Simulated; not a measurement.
**Single-point calculation of Ca (charge +0.25)**

System: Ca (I4/mmm, 1 atom in the cell, total charge +0.25).
Method: DFT PBE, scalar-relativistic, plane waves, PAW, no spin polarisation.

The structure derives from a Materials Project entry.

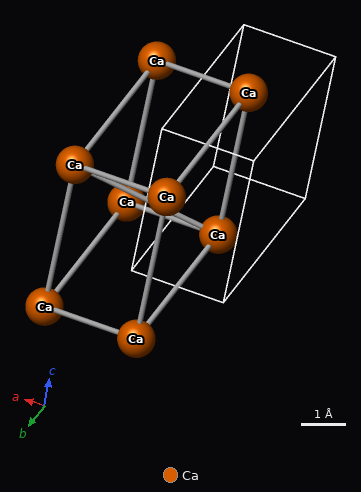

The structure (ball-and-stick view of the cell of the calculation, repeated 2 × 2 × 1, seen at an oblique angle). Near neighbours in the crystal (not all of them lie inside the picture): Ca has 8 Ca at 3.81 Å.

### The input
```yaml
crystal:
  lattice:
    - [-2.2052049036, 2.2052049036, 2.19611481]
    - [2.2052049036, -2.2052049036, 2.19611481]
    - [2.2052049036, 2.2052049036, -2.19611481]
  atoms:
    - { symbol: Ca, position: [0.5, 0.5, 0.0] }
total_charge: 0.25
basis:
  ecutwfc: 420
  fft_grid_basis: typed
kpoints:
  mp_grid: { grid: [12, 12, 12] }
hamiltonian:
  xc: pbe
  pseudopotentials: { kind: paw }
scf:
  occupations: { method: gaussian, width: 0.05 }
output:
  forces: true
  stress: true
  eigenvalues: true
  bader: true
  write_density: true
  volumetric_format: npy
```

Hardware: 1 thread of Arm Neoverse N1, 98 GiB of memory available, shared host.

Command:
```bash
dft run input.yaml --threads 1 --pin off --max-ram 2560MiB --backend cpu --events-out ev --progress --plain --runs-dir out
```

### Output
```
Engine: dft, aarch64-unknown-linux-gnu
Pseudopotentials: kind: paw
Pseudopotential: Ca, paw, valence charge 10, recommended cutoff 420 eV (normal), Ca.paw
Functional definition: PBE
  parameter kappa = 0.804
  parameter beta = 0.06672455060314922
  exchange = pbe_x(kappa = kappa, mu = beta*pi^2/3)
  correlation = pbe_c(beta = beta)
Crystal: 1 atoms, lattice volume = 42.718 Å³
Basis set: ecut = 420 eV, 871 PW (Γ), exchange–correlation on 54×54×54 points (8 copies of the dense FFT grid, shifted against one another)
Bands: 9, of which v1, the nominal top of the filled ones, is band 5 counted from 1 (4 counted from 0)
Symmetry: 16 space group operations
Space group: I4/mmm (ITA 139), of the structure as read, at distance tolerance 3.5e-5 Å
k-points: 163 of 1728
Non-local potential: Ca, projectors of the file, l = 0: 3, l = 1: 2, l = 2: 2
PAW form: soft (Blöchl's): semilocal exchange-correlation on the pseudo side does not see the compensation charge
PAW one-centre angular grid: Ca, 110 points (default); XC on 64 Gauss nodes
Initial density: superposition of atomic densities (neutral atoms scaled as one to the charged cell's electrons: chi_scale 0, normalization atom), corrected by the library's trained network
Initial wavefunctions: pseudopotential atomic-orbital guess
Functional: x = pbe(κ = 0.804, μ = 0.2195149727645171), c = pbe(β = 0.06672455060314922)
SCF iter   1: F=—  HF=-1818.321287 eV  |F-HF|=—  |Δ(HF+E_count)|=         —  Δρ=3.09e-2  dr2=4.87e-1  ethr=1.77e-3  ⟨swp⟩=6.3  Hψ=12586  notcnv=0
preconditioner: auto → none  [insulator: Δε(μ)=0.089 eV  Ē_g=3.009 eV  σ=0.050 eV  W_gap=0.52  n_scr=12 (ndim 8)  ℏωp=7.5 eV  f_vac=0.000  D(μ)=0.88/eV (n_scr^D=0)  ε∞_Penn≈7.2]
SCF iter   2: F=—  HF=-1818.082463 eV  |F-HF|=—  |Δ(HF+E_count)|=   2.39e-1  Δρ=3.57e-3  dr2=1.03e-2  ethr=1.77e-3  ⟨swp⟩=2.7  Hψ=4421  notcnv=0  defer=2
SCF iter   3: F=—  HF=-1818.077935 eV  |F-HF|=—  |Δ(HF+E_count)|=   4.53e-3  Δρ=1.28e-3  dr2=4.90e-4  ethr=1.05e-4  ⟨swp⟩=2.0  Hψ=2938  notcnv=0  defer=2
SCF iter   4: F=—  HF=-1818.077902 eV  |F-HF|=—  |Δ(HF+E_count)|=   3.32e-5  Δρ=1.47e-4  dr2=6.68e-6  ethr=5.03e-6  ⟨swp⟩=2.1  Hψ=2484  notcnv=0  defer=2
SCF iter   5: F=—  HF=-1818.077902 eV  |F-HF|=—  |Δ(HF+E_count)|=   2.27e-7  Δρ=1.29e-5  dr2=3.78e-8  ethr=6.85e-8  ⟨swp⟩=2.1  Hψ=2090  notcnv=0  defer=2
SCF iter   6: F=-1818.077902 eV  HF=-1818.077902 eV  |F-HF|=5.00e-10  |Δ(HF+E_count)|=   7.03e-9  Δρ=9.95e-7  dr2=6.23e-10  ethr=3.88e-10  ⟨swp⟩=2.1  Hψ=5020  notcnv=0
SCF 1 converged in 6 iterations: F = -1818.077902 eV  dr2 = 6.23e-10
  greatest PAW one-centre occupation: 0.996 electrons in one spin orbital (limit 2), on the Ca atom at site 0 (counted from 0), in its partial waves of l = 0
SCF converged after 6 iterations
Free energy (F): -1818.077902 eV
Harris-Foulkes:  -1818.077902 eV  (|F-HF|=5.00e-10)
Internal energy: -1818.076775 eV  (E = F + TS)
E sigma→0 (E₀):  -1818.077338 eV
Entropy (-TS):   -0.001127 eV (-1.127 meV/atom)
Fermi energy:    4.913443 eV
--- Per-component energies (eV) ---
  E_band       = -177.026421
  E_kinetic    = 272.934614
  E_local      = -852.561274  (includes V_loc(G=0)·N_el)
  E_nonlocal   = 63.287692
  E_hartree    = 285.281475
  E_xc         = -134.073172
  E_vxc        = -166.992645  (∫ρ·V_xc dr)
  E_paw        = -858.037013  (= ΣΔE_a)
  E_vpaw       = -64.257042  (= ΣTr[D̂ρ^β])
  E_aug_tail   = -0.000006  (compensation charges beyond the density's cutoff)
  E_ewald      = -594.909092
  E_smearing   = -0.001127  (= −TS)
  E_closure    = -0.000000  (closes the sum)
  E_deformation_potential = 2.536101  (in the stress; not in F)
  Σ components = -1818.077902   (vs F -1818.077902, Δ=0.00e0)
--- Forces (eV/Å), atoms counted from 1 ---
  atom   1  Ca     0.00000000     0.00000000     0.00000000
  max |Σ_I F_I| component: 9.47e-30 eV/Å
--- Stress (GPa, compression-positive) ---
        2.811698       0.000000      -0.000000
        0.000000       2.811698      -0.000000
        0.000000       0.000000       2.807431
  P = ⅓ Tr σ = 2.8103 GPa (28.103 kbar)
--- Band table (eV; the first three rows and the last of 163) ---
  k-point 0: bands = ["-37.1748", "-18.1008", "-18.1004", "-18.1004", "1.0808", "7.2605", "7.2785", "7.2785", "8.2875"]
  k-point 1: bands = ["-37.1739", "-18.1092", "-18.1037", "-18.1003", "1.2045", "7.2055", "7.2156", "7.3702", "8.2024"]
  k-point 2: bands = ["-37.1714", "-18.1335", "-18.1118", "-18.1002", "1.5669", "7.0034", "7.0174", "7.6380", "8.0900"]
  k-point 162: bands = ["-37.1505", "-18.1953", "-18.1953", "-18.1947", "5.1302", "5.1388", "8.9660", "8.9660", "9.0330"]
--- Bader charges: 1 site ---
  site symbol  charge [e]  shift [e]
     0     Ca      0.2500     0.0000
  estimated error of the sums over rays = 3.8e-7 e
```

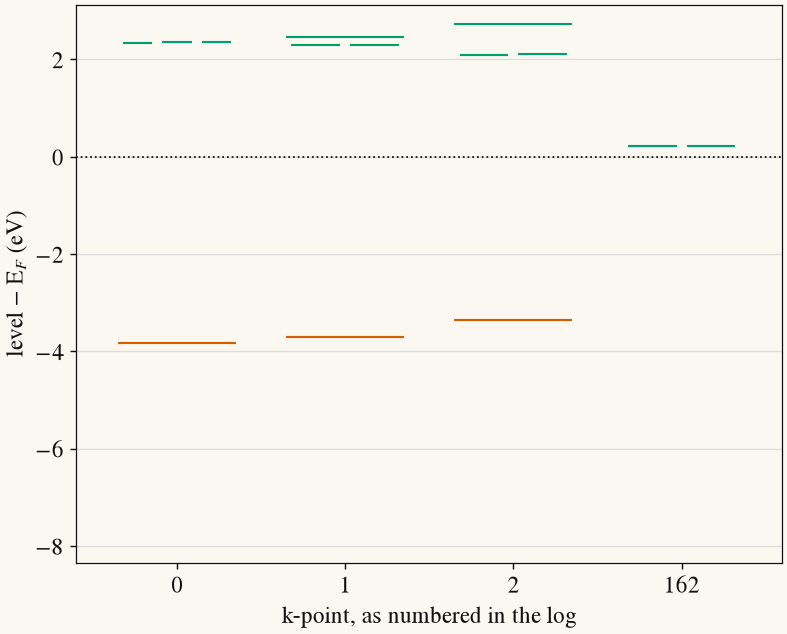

Kohn–Sham levels near the Fermi level (dotted) at the few k-points that the log prints; levels within 0.02 eV of each other stand side by side. The system is metallic on the full mesh.

### Summary

```json
{"quantity": "outcome", "value": "converged"}
{"quantity": "space group (tolerance 0.01 Å)", "value": "I4/mmm (139)"}
{"quantity": "electrons treated", "value": "9.750"}
{"quantity": "free energy", "value": "−1818.0779 eV"}
{"quantity": "Fermi energy", "value": "4.913 eV"}
{"quantity": "gap on the k-point mesh", "value": "none (metallic)"}
{"quantity": "pressure", "value": "2.81 GPa"}
{"quantity": "largest force (length of the vector)", "value": "under 0.001 eV/Å"}
{"quantity": "wall time", "value": "11 s"}
{"quantity": "peak memory", "value": "0.33 GiB"}
```
